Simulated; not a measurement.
# Energy along a hop: V_Li in Li₅SbO₅

A Li vacancy in Li₅SbO₅ (C2/m), in a supercell of 88 atoms with charge −1. A path for a Li atom between two relaxed sites was found by the nudged elastic band method with five images, the highest of which climbs to the saddle (PBEsol). Points are images; the line only guides the eye.

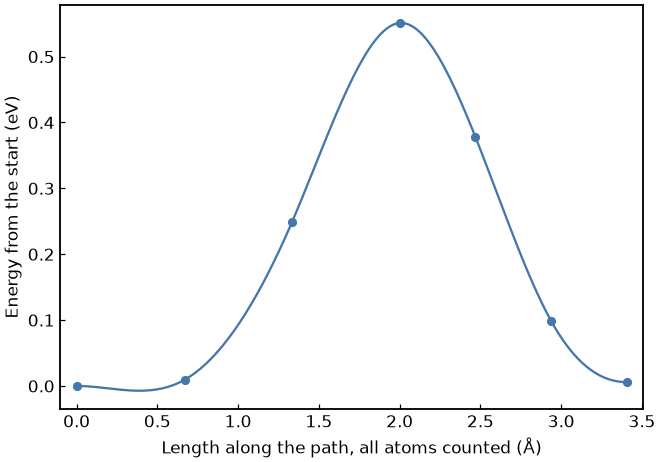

The barrier is 0.55 eV, the same both ways to within 0.01 eV. At the highest image the moving Li atom is 1.81 Å from its nearest neighbour, an O atom, against 1.97 Å at the start. With an assumed attempt frequency of 10¹³ per second, that means about 1.1 × 10⁶ hops per second at 400 K. Charged cells stand in a uniform background. Whether Li₅SbO₅ takes this structure at room conditions isn't tested here.

Values given without a source come from calculations.

Run time: 32 s on 1 × NVIDIA GB200 (shared by up to 2 runs) with 32 threads of Arm Neoverse V2, shared host (nudged elastic band, PBEsol, Li39Sb8O40, 87 atoms, charge -1, k-mesh 1×1×1, cutoff 420 eV).
